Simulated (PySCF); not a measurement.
# Run report: C5H10, single-point calculation

C5H10 (2-Pentene, (Z)-), multiplicity 3, computed with r2SCAN/6-31G*, UKS (PySCF 2.14.0).

The geometry is that of the parent species in another charge or spin state. The geometry comes from this level: GFN2-xTB.

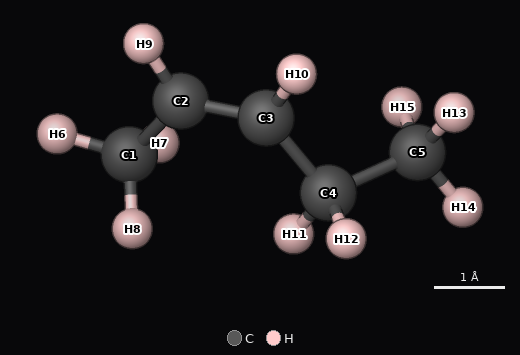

**Figure 1.** The input geometry (ball-and-stick view, seen at a tilt; atoms are numbered from 1 in the order of the input).

**The input (calc.py)**
```python
from pyscf import gto, dft

mol = gto.M(
    atom='''
C     -2.113073     0.500437     3.430344
C      0.594602     0.915232     2.704878
C      1.685069     0.091066     0.609229
C      0.439494    -1.384980    -1.458075
C      0.619112     0.016233    -3.978176
H     -2.439958     1.094832     5.368447
H     -3.365602     1.585310     2.205480
H     -2.629894    -1.484040     3.264540
H      1.708842     1.995135     4.036153
H      3.659946     0.513817     0.278980
H     -1.539276    -1.733125    -1.007904
H      1.388193    -3.212648    -1.642833
H      2.585485     0.341587    -4.484925
H     -0.267718    -1.077201    -5.475973
H     -0.325203     1.838363    -3.850147
''',
    charge=0,
    unit='bohr',
    spin=2,
    max_memory=1860,
    verbose=4,
    basis='6-31g*',
)

mf = dft.UKS(mol)
mf.xc = 'r2scan'
mf.conv_tol = 1e-10
mf.grids.level = 5
mf.kernel()
if not mf.converged:
    mf = mf.newton().run(mf.mo_coeff, mf.mo_occ)

etot = mf.e_tot
print(f'total energy: {etot:.8f} hartree')
```

Run on 1 thread of Arm Neoverse V1, 24 GiB of memory available, shared host.

Run as:
```bash
OMP_NUM_THREADS=1 python calc.py
```

**What the program printed**
```
PySCF version 2.14.0

[INPUT] num. atoms = 15
[INPUT] num. electrons = 40
[INPUT] charge = 0
[INPUT] spin (= nelec alpha-beta = 2S) = 2
[INPUT] symmetry False subgroup None
[INPUT] Mole.unit = bohr
[INPUT] Symbol           X                Y                Z      unit          X                Y                Z       unit  Magmom
[INPUT]  1 C     -1.118190076610   0.264819855901   1.815259870416 AA   -2.113073000000   0.500437000000   3.430344000000 Bohr   0.0
[INPUT]  2 C      0.314649827967   0.484319917105   1.431359795919 AA    0.594602000000   0.915232000000   2.704878000000 Bohr   0.0
[INPUT]  3 C      0.891700113628   0.048190051890   0.322390103032 AA    1.685069000000   0.091066000000   0.609229000000 Bohr   0.0
[INPUT]  4 C      0.232570209136  -0.732899853580  -0.771580061812 AA    0.439494000000  -1.384980000000  -1.458075000000 Bohr   0.0
[INPUT]  5 C      0.327619961407   0.008590133665  -2.105160080229 AA    0.619112000000   0.016233000000  -3.978176000000 Bohr   0.0
[INPUT]  6 H     -1.291170169202   0.579360144186   2.840859810432 AA   -2.439958000000   1.094832000000   5.368447000000 Bohr   0.0
[INPUT]  7 H     -1.780999879427   0.838909924244   1.167089755140 AA   -3.365602000000   1.585310000000   2.205480000000 Bohr   0.0
[INPUT]  8 H     -1.391679971935  -0.785320148094   1.727520172137 AA   -2.629894000000  -1.484040000000   3.264540000000 Bohr   0.0
[INPUT]  9 H      0.904280243463   1.055779974709   2.135840187386 AA    1.708842000000   1.995135000000   4.036153000000 Bohr   0.0
[INPUT] 10 H      1.936760016398   0.271900246983   0.147629858302 AA    3.659946000000   0.513817000000   0.278980000000 Bohr   0.0
[INPUT] 11 H     -0.814549780516  -0.917130253676  -0.533359827595 AA   -1.539276000000  -1.733125000000  -1.007904000000 Bohr   0.0
[INPUT] 12 H      0.734600099959  -1.700060108308  -0.869349784947 AA    1.388193000000  -3.212648000000  -1.642833000000 Bohr   0.0
[INPUT] 13 H      1.368179741175   0.180760055947  -2.373320102685 AA    2.585485000000   0.341587000000  -4.484925000000 Bohr   0.0
[INPUT] 14 H     -0.141670264553  -0.570030220780  -2.897760119213 AA   -0.267718000000  -1.077201000000  -5.475973000000 Bohr   0.0
[INPUT] 15 H     -0.172090016523   0.972819804999  -2.037410051092 AA   -0.325203000000   1.838363000000  -3.850147000000 Bohr   0.0

nuclear repulsion = 172.796656183647
number of shells = 50
number of NR pGTOs = 175
number of NR cGTOs = 90
basis = 6-31g*
ecp = {}

******** <class 'pyscf.dft.uks.UKS'> ********
method = UKS
initial guess = minao
damping factor = 0
level_shift factor = 0
DIIS = <class 'pyscf.scf.diis.CDIIS'>
diis_start_cycle = 1
diis_space = 8
diis_damp = 0
SCF conv_tol = 1e-10
SCF conv_tol_grad = None
SCF max_cycles = 50
direct_scf = True
direct_scf_tol = 1e-13
number electrons alpha = 21  beta = 19
XC library pyscf.dft.libxc version 7.0.0
    S. Lehtola, C. Steigemann, M. J.T. Oliveira, and M. A.L. Marques.,  SoftwareX 7, 1–5 (2018)
XC functionals = r2scan
    J. W. Furness, A. D. Kaplan, J. Ning, J. P. Perdew, and J. Sun.,  J. Phys. Chem. Lett. 11, 8208-8215 (2020)
    J. W. Furness, A. D. Kaplan, J. Ning, J. P. Perdew, and J. Sun.,  J. Phys. Chem. Lett. 11, 9248-9248 (2020)
    J. W. Furness, A. D. Kaplan, J. Ning, J. P. Perdew, and J. Sun.,  J. Phys. Chem. Lett. 11, 8208-8215 (2020)
    J. W. Furness, A. D. Kaplan, J. Ning, J. P. Perdew, and J. Sun.,  J. Phys. Chem. Lett. 11, 9248-9248 (2020)
radial grids:
    Treutler-Ahlrichs [JCP 102, 346 (1995); DOI:10.1063/1.469408] (M4) radial grids

becke partition: Becke, JCP 88, 2547 (1988); DOI:10.1063/1.454033
pruning grids: <function nwchem_prune>
grids dens level: 5
symmetrized grids: False
atomic radii adjust function: <function treutler_atomic_radii_adjust>
small_rho_cutoff = 0
Set gradient conv threshold to 1e-05
tot grids = 450296
init E= -196.494908745337
  alpha nocc = 21  HOMO = -0.0834161676962246  LUMO = 0.0358995679137082
  beta  nocc = 19  HOMO = -0.379076079066497  LUMO = -0.307842535003347

WARN: HOMO -0.0834161676962246 >= LUMO -0.307842535003347

cycle= 1 E= -196.158368948701  delta_E= 0.337  |g|= 0.356  |ddm|= 2.51
  alpha nocc = 21  HOMO = 0.0300842636589596  LUMO = 0.14248468128953
  beta  nocc = 19  HOMO = -0.204784247609513  LUMO = -0.0697279481757476

WARN: HOMO 0.0300842636589596 >= LUMO -0.0697279481757476

cycle= 2 E= -196.13077922777  delta_E= 0.0276  |g|= 0.434  |ddm|= 0.934
  alpha nocc = 21  HOMO = -0.0529364245099844  LUMO = 0.0996511911115645
  beta  nocc = 19  HOMO = -0.281515625371403  LUMO = -0.149443880015452

WARN: HOMO -0.0529364245099844 >= LUMO -0.149443880015452

cycle= 3 E= -196.236506511757  delta_E= -0.106  |g|= 0.0258  |ddm|= 0.635
  alpha nocc = 21  HOMO = -0.0532480059872391  LUMO = 0.0987608443881252
  beta  nocc = 19  HOMO = -0.280650303579802  LUMO = -0.139269935878272

WARN: HOMO -0.0532480059872391 >= LUMO -0.139269935878272

cycle= 4 E= -196.236835482642  delta_E= -0.000329  |g|= 0.0172  |ddm|= 0.0625
  alpha nocc = 21  HOMO = -0.0562504720984109  LUMO = 0.0983550111598124
  beta  nocc = 19  HOMO = -0.281859562854983  LUMO = -0.139700551153481

WARN: HOMO -0.0562504720984109 >= LUMO -0.139700551153481

cycle= 5 E= -196.236981517677  delta_E= -0.000146  |g|= 0.00618  |ddm|= 0.0305
  alpha nocc = 21  HOMO = -0.0557509983840907  LUMO = 0.0984355598939546
  beta  nocc = 19  HOMO = -0.281421208404206  LUMO = -0.138592359060899

WARN: HOMO -0.0557509983840907 >= LUMO -0.138592359060899

cycle= 6 E= -196.237002480652  delta_E= -2.1e-05  |g|= 0.00148  |ddm|= 0.00841
  alpha nocc = 21  HOMO = -0.0560512260910171  LUMO = 0.0984571087680881
  beta  nocc = 19  HOMO = -0.281498448088345  LUMO = -0.138780524413296

WARN: HOMO -0.0560512260910171 >= LUMO -0.138780524413296

cycle= 7 E= -196.23700397916  delta_E= -1.5e-06  |g|= 0.000774  |ddm|= 0.00461
  alpha nocc = 21  HOMO = -0.0559262301686632  LUMO = 0.0984749439662544
  beta  nocc = 19  HOMO = -0.281476869764583  LUMO = -0.138649438427819

WARN: HOMO -0.0559262301686632 >= LUMO -0.138649438427819

cycle= 8 E= -196.237004326724  delta_E= -3.48e-07  |g|= 0.000304  |ddm|= 0.00163
  alpha nocc = 21  HOMO = -0.0559528583607345  LUMO = 0.0984737654024581
  beta  nocc = 19  HOMO = -0.281479715962071  LUMO = -0.138673743252443

WARN: HOMO -0.0559528583607345 >= LUMO -0.138673743252443

cycle= 9 E= -196.237004379237  delta_E= -5.25e-08  |g|= 9.08e-05  |ddm|= 0.00048
  alpha nocc = 21  HOMO = -0.0559486819638879  LUMO = 0.0984751167386642
  beta  nocc = 19  HOMO = -0.281481040808777  LUMO = -0.138666484047196

WARN: HOMO -0.0559486819638879 >= LUMO -0.138666484047196

cycle= 10 E= -196.237004384742  delta_E= -5.5e-09  |g|= 1.74e-05  |ddm|= 0.0002
  alpha nocc = 21  HOMO = -0.0559511924268303  LUMO = 0.098474179131447
  beta  nocc = 19  HOMO = -0.281482911087528  LUMO = -0.138669525860531

WARN: HOMO -0.0559511924268303 >= LUMO -0.138669525860531

cycle= 11 E= -196.237004385002  delta_E= -2.6e-10  |g|= 6.51e-06  |ddm|= 4.09e-05
  alpha nocc = 21  HOMO = -0.0559511336631808  LUMO = 0.0984743359388371
  beta  nocc = 19  HOMO = -0.281482823464196  LUMO = -0.138669297005046

WARN: HOMO -0.0559511336631808 >= LUMO -0.138669297005046

cycle= 12 E= -196.237004385042  delta_E= -4.09e-11  |g|= 3.18e-06  |ddm|= 1.57e-05
  alpha nocc = 21  HOMO = -0.0559512305975276  LUMO = 0.0984743338006164
  beta  nocc = 19  HOMO = -0.281483040580101  LUMO = -0.138669130938951
```

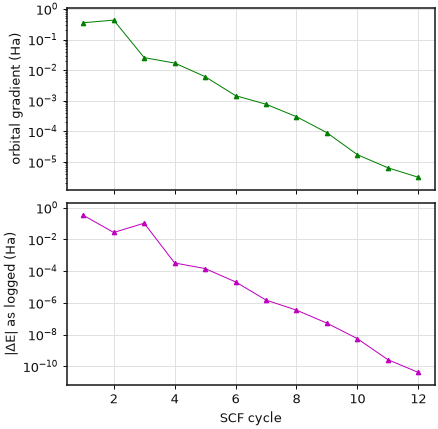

**Figure 2.** Convergence of the self-consistent field: orbital gradient and size of the energy change against the SCF cycle. The residual falls almost steadily, with no more than small rises.

```
WARN: HOMO -0.0559512305975276 >= LUMO -0.138669130938951

Extra cycle  E= -196.237004385041  delta_E= 1.25e-12  |g|= 3.82e-06  |ddm|= 6.63e-06
converged SCF energy = -196.237004385041  <S^2> = 2.0111596  2S+1 = 3.0074305
total energy: -196.23700439 hartree
```

**Key numbers**

- outcome: converged
- total energy: −196.237004 hartree
- basis functions: 90
- ⟨S²⟩: 2.011
- dipole moment: 0.05 D
- wall time: 2.4 min
- peak memory: 0.53 GiB

**Remarks**

Further notes kept with the run: logged alpha LUMO and gap are faulty.
